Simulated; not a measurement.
# C₂H₄AlN: one molecule under many settings, part 2 of 2

Gaussian basis; the settings change from run to run.

## (9) revPBE/6-31G

Set apart from the defaults: a grid of angular degree 23, D3(BJ) dispersion, the search for lower states set to off.

Contents of in.yaml:

```yaml
crystal:
  periodic: [false, false, false]
  atoms:
    - {symbol: C, position_ang: [-0.109220, 1.286414, -0.280835]}
    - {symbol: C, position_ang: [0.092354, -0.163932, -0.040795]}
    - {symbol: N, position_ang: [0.916940, -0.966157, -0.625658]}
    - {symbol: Al, position_ang: [-0.053369, -1.877229, 0.629445]}
    - {symbol: H, position_ang: [0.080298, 1.847088, 0.638148]}
    - {symbol: H, position_ang: [0.559984, 1.636119, -1.072282]}
    - {symbol: H, position_ang: [-1.147765, 1.478833, -0.561886]}
    - {symbol: H, position_ang: [-0.247023, -3.298238, 1.258064]}
basis:
  gaussian: {orbitals: 6-31G, final_grid: {core_spheres: 8, valence_spheres: 7, degree: 23}}
hamiltonian: {xc: {name: revPBE}, dispersion: d3bj}
scf: {lower_state_search: off}
output: {forces: true}
```

On the command line:

```bash
> dft run in.yaml --threads 2 --pin off --events-out ev --progress --plain --max-ram 4352MiB
```

The program printed:

```text
Functional definition: revPBE
  name "revPBE"
  cite "Zhang & Yang, Phys. Rev. Lett. 80, 890 (1998) doi:10.1103/PhysRevLett.80.890"
  cite "Perdew, Burke & Ernzerhof, Phys. Rev. Lett. 77, 3865 (1996) doi:10.1103/PhysRevLett.77.3865"
  parameter kappa = 1.245
  parameter beta = 0.06672455060314922
  exchange = pbe_x(kappa = kappa, mu = beta*pi^2/3)
  correlation = pbe_c(beta = beta)
these checks for a lower state are left out or cut short: stability, starts, cluster_reference, orbital_swaps, neighbouring_geometries, increment
652 factors; integrals over basis functions are off by at most 1.8e-4 eV
mean field evaluation 1: about -10207.9408 eV, gradient 6.5e1 eV
mean field evaluation 2: about -10099.0072 eV, gradient 1.7e2 eV
mean field evaluation 4: about -10217.6303 eV, gradient 3.0e1 eV
mean field evaluation 8: about -10219.6896 eV, gradient 2.5e-1 eV
mean field evaluation 16: about -10219.6740 eV, gradient 1.0e-5 eV
mean field -10219.67404282 eV, -375.5660939298 hartree, gradient 2.7e-6 eV, S^2 0.000000; 0 other end points of the search recorded, 0 dependent functions left out
the calculation of the forces begins
reference -10219.67409353 eV, -375.5660957933 hartree; 18, 18 occupied and 30, 30 virtual orbitals, 652 factors
Total energy: -10220.02276106 eV, -375.5789090887 hartree
Atom 0 at    -0.109220     1.286414    -0.280835 Å, force    -0.123985    -0.028091     0.133932 eV/Å
Atom 1 at     0.092354    -0.163932    -0.040795 Å, force    -1.095295     2.175517     0.436724 eV/Å
Atom 2 at     0.916940    -0.966157    -0.625658 Å, force     2.511972    -0.598107    -2.346933 eV/Å
Atom 3 at    -0.053369    -1.877229     0.629445 Å, force    -1.244105    -1.662455     1.760933 eV/Å
Atom 4 at     0.080298     1.847088     0.638148 Å, force     0.074059     0.232294     0.307251 eV/Å
Atom 5 at     0.559984     1.636119    -1.072282 Å, force     0.211954     0.118719    -0.252616 eV/Å
Atom 6 at    -1.147765     1.478833    -0.561886 Å, force    -0.359825     0.101419    -0.117711 eV/Å
Atom 7 at    -0.247023    -3.298238     1.258064 Å, force     0.025225    -0.339295     0.078419 eV/Å
Dipole moment:    -0.301629     0.041430     0.291673 e Å
Checks for a lower state left out: stability, starts, cluster_reference, orbital_swaps, neighbouring_geometries, increment
```

It took 0.45 s on 2 threads of Arm Neoverse V2, shared host.

Largest force 3.489 eV/Å, dipole 2.03 D.

## (10) PBEsol/aug-cc-pVTZ

Set apart from the defaults: high accuracy.

in.yaml: that of step 9 with these lines changed.

```diff
@@ -12,5 +12,5 @@
 basis:
-  gaussian: {orbitals: 6-31G, final_grid: {core_spheres: 8, valence_spheres: 7, degree: 23}}
-hamiltonian: {xc: {name: revPBE}, dispersion: d3bj}
-scf: {lower_state_search: off}
+  gaussian: {orbitals: aug-cc-pVTZ}
+hamiltonian: {xc: {name: PBEsol}}
+accuracy: high
 output: {forces: true}
```

Launched as before.

The program printed:

```text
Functional definition: PBEsol
  name "PBEsol"
  cite "Perdew et al., Phys. Rev. Lett. 100, 136406 (2008) doi:10.1103/PhysRevLett.100.136406"
  cite "Perdew, Burke & Ernzerhof, Phys. Rev. Lett. 77, 3865 (1996) doi:10.1103/PhysRevLett.77.3865"
  parent pbesol
  exchange = pbesol_x
  correlation = pbesol_c
4180 factors; integrals over basis functions are off by at most 2.9e-9 eV
mean field evaluation 1: about -10171.4298 eV, gradient 8.4e1 eV
mean field evaluation 2: about -9977.1067 eV, gradient 2.3e2 eV
mean field evaluation 4: about -10182.1050 eV, gradient 5.4e1 eV
mean field evaluation 8: about -10189.3847 eV, gradient 3.6e-1 eV
mean field evaluation 16: about -10189.3830 eV, gradient 1.2e-4 eV
mean field -10189.38301353 eV, -374.4529191352 hartree, gradient 4.8e-8 eV, S^2 0.000000; 0 other end points of the search recorded, 0 dependent functions left out
the calculation of the forces begins
reference -10189.38302053 eV, -374.4529193926 hartree; 18, 18 occupied and 262, 262 virtual orbitals, 4180 factors
Total energy: -10189.38302053 eV, -374.4529193926 hartree
Atom 0 at    -0.109220     1.286414    -0.280835 Å, force     0.033633    -0.307554     0.059368 eV/Å
Atom 1 at     0.092354    -0.163932    -0.040795 Å, force    -0.161481     0.596667    -0.018920 eV/Å
Atom 2 at     0.916940    -0.966157    -0.625658 Å, force     0.461344    -0.112488    -0.431389 eV/Å
Atom 3 at    -0.053369    -1.877229     0.629445 Å, force    -0.285868    -0.290618     0.376994 eV/Å
Atom 4 at     0.080298     1.847088     0.638148 Å, force     0.031579     0.157161     0.265407 eV/Å
Atom 5 at     0.559984     1.636119    -1.072282 Å, force     0.201792     0.091248    -0.233470 eV/Å
Atom 6 at    -1.147765     1.478833    -0.561886 Å, force    -0.299400     0.058065    -0.058402 eV/Å
Atom 7 at    -0.247023    -3.298238     1.258064 Å, force     0.018400    -0.192480     0.040411 eV/Å
Dipole moment:    -0.302017    -0.013237     0.308567 e Å
```

It took 31 s on 2 threads of Arm Neoverse V2, shared host; peak memory 2.1 GiB.

Largest force 0.642 eV/Å, dipole 2.07 D.

## (11) The runs in one table

```
                 level  charge  multiplicity               geometry  functions  energy (eV)     time
          B97M-V/6-31G       0             1                 shaken         48   -10219.879    3.2 s
    SVWN5/ANO-RCC-VTZP       0             1                 scaled        180   -10171.566    3.9 s
     wPBEh/aug-cc-pVDZ       0             1  relaxed, point charge        132   -10230.269    4.5 s
  PBE-QIDH/aug-cc-pVTZ       0             1                relaxed        280   -10215.385  2.6 min
     SVWN5/aug-pcseg-2       0             1  relaxed, point charge        280   -10166.875     10 s
rPW86-PBE/x2c-TZVPPall       0             1                relaxed        191   -10255.130    4.3 s
        B3LYP5/cc-pVTZ       0             1                relaxed        180   -10222.813     10 s
          revPBE/6-31G       0             1                relaxed         48   -10220.023   0.45 s
    PBEsol/aug-cc-pVTZ       0             1                relaxed        280   -10189.383     31 s
```

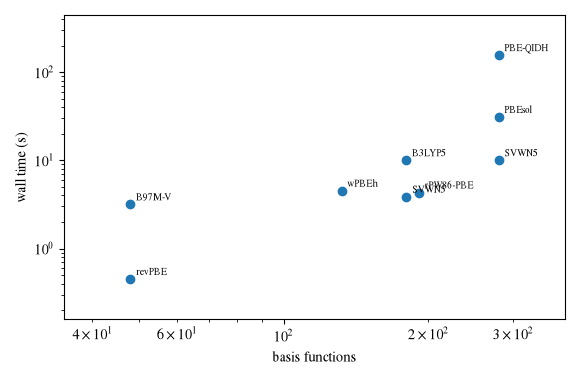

Wall time against the number of basis functions (shared host).

## (12) Summary of results

What follows sums up all 2 parts.

| quantity | value |
| --- | --- |
| runs | 9 |
| quickest | revPBE/6-31G, 0.45 s |
| slowest | PBE-QIDH/aug-cc-pVTZ, 2.6 min |
| spread of total energies, same state and geometry | 65.7 eV |
| dipole, same state and geometry | 2.03 to 2.52 D |

What this shows: PBE-QIDH/aug-cc-pVTZ took 347 times as long as revPBE/6-31G. The jobs differ in tasks and options as well as level. Total energies at one charge and spin differ by 66 eV between levels, so only differences within one level mean anything. Some of these runs are scalar-relativistic and others not, which shifts the totals of all-electron atoms past neon by eV; core potentials, where a basis has them, take the core out of the total altogether. At the PBE0-D4/def2-TZVP geometry and in the same state, runs without warnings or point charges leave forces up to 3.49 eV/Å (revPBE/6-31G), against 7.9 eV/Å where the atoms were moved. At that geometry and state the dipole changes by 24 % between the lowest and highest value.
